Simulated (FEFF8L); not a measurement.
# Fine structure above the Sn K edge of SnSe

SnSe (space group Pnma, No. 62); a = 11.420 Å, b = 4.190 Å and c = 4.460 Å. The EXAFS of the Sn atoms was computed with FEFF from the structure: scattering paths within 5.6 Å, amplitude factor 0.9. Left: the oscillations, weighted by k². Right: the size of their Fourier transform over k from 3 to 14.5 1/Å. Ticks at the foot mark the neighbours' distances.

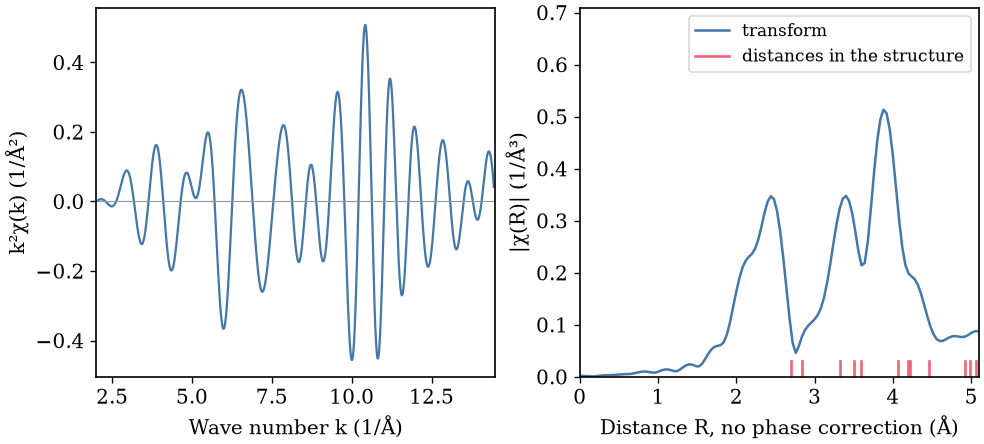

The nearest neighbours are one Se at 2.69 Å, two Se at 2.83 Å, two Se at 3.32 Å and one Se at 3.51 Å. The transform's peaks needn't stand at these distances: no phase correction is made, shells interfere, scattering over several neighbours adds peaks of its own, and a heavy neighbour alone can give two peaks. The highest peak lies at 3.89 Å. The damping is that of 150 K in a Debye model with an assumed Debye temperature of 230 K. As all pairs share one Debye temperature, stiff bonds come out too soft and soft ones too stiff.

The run (FEFF8L, EXAFS paths, SnSe, core hole full) took 1 s on 1 thread of Arm Neoverse N1, shared host.
